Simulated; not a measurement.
# LiCNO: the best doping with holes

LiCNO (space group R3m, No. 160); a = 3.236 Å and c = 14.249 Å, at 600 K. Bands from the unnamed code (r²SCAN, 18 × 18 × 18 k-points) were interpolated to a fine mesh. The Boltzmann equation is solved for rigid bands with a constant relaxation time τ. The cell was relaxed with PBEsol.

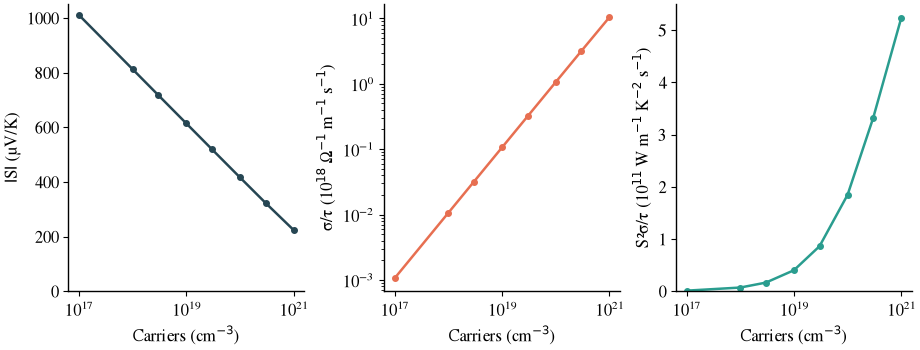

More holes conduct better but lower |S|; S²σ weighs the two. Here S²σ/τ still rises at 10²¹ cm⁻³, the heaviest doping shown, where |S| is 224 µV/K. To turn this into a power factor one needs τ, which these bands don't give: with τ = 10 fs it would be 52 µW cm⁻¹ K⁻². A crystal with so wide a gap can hardly be doped like this; the curves show what its bands alone would give. Holes in wide-gap oxides tend to be trapped, so they may not conduct in bands at all. The structure is taken as given: this run doesn't tell whether it is the form that the compound takes at room conditions.

Unless a measurement is named, the values are calculated.

Measured cost of this study's runs, whether or not they are used above (unnamed code, r2SCAN, LiCNO, 4 atoms, k-mesh 9×9×9, cutoff 500 eV), all on 2 threads of Arm Neoverse V2, shared host:

| run | dense mesh | runs | wall time |
| --- | --- | --- | --- |
| SCF | – | 1 | 7.7 s |
| SCF, dense-mesh levels and bands, from a saved state | 18×18×18 | 1 | 34 s |
| SCF and states at listed k-points, from a saved state | – | 3 | 7.9 to 19 s each |
